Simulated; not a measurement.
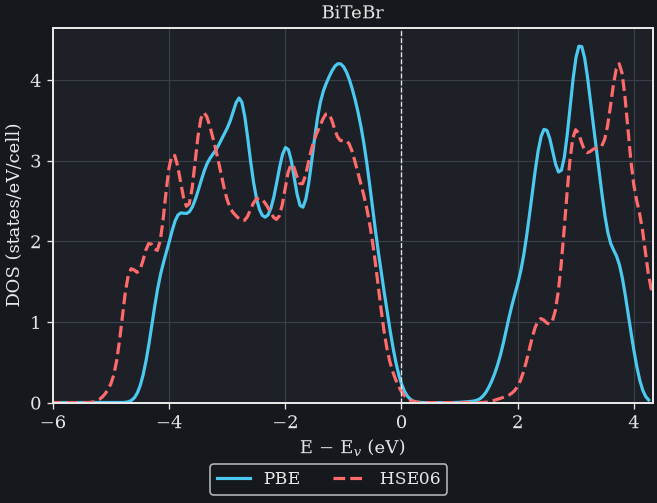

Total densities of states of BiTeBr, space group P3m1 (No. 156), 3 atoms in the cell, epitaxial (xy) strain −0.4%, by two methods on the same cell. The curves are built from the levels of the k mesh with Gaussians 0.3 eV wide, which also blur the band edges. Each is counted from its own valence-band top.

How do the methods compare?

PBE gives a gap of 1.20 eV and HSE06 gives a gap of 1.73 eV.

Settings. PBE: DFT, PBE, plane waves, PAW, no spin polarisation, 12×12×4 k mesh, 420 eV cutoff. HSE06: DFT, HSE06, plane waves, PAW, no spin polarisation, 6×6×4 k mesh, 420 eV cutoff.

Spin-orbit coupling is left out, which matters for Bi and Te.

Timing: of two timed runs behind this (inputs of 3 atoms), the shorter took 11 s of wall time and the longer 3.4 min, on 4 threads of Arm Neoverse N1. The hosts were shared with other jobs. The program was a development build.
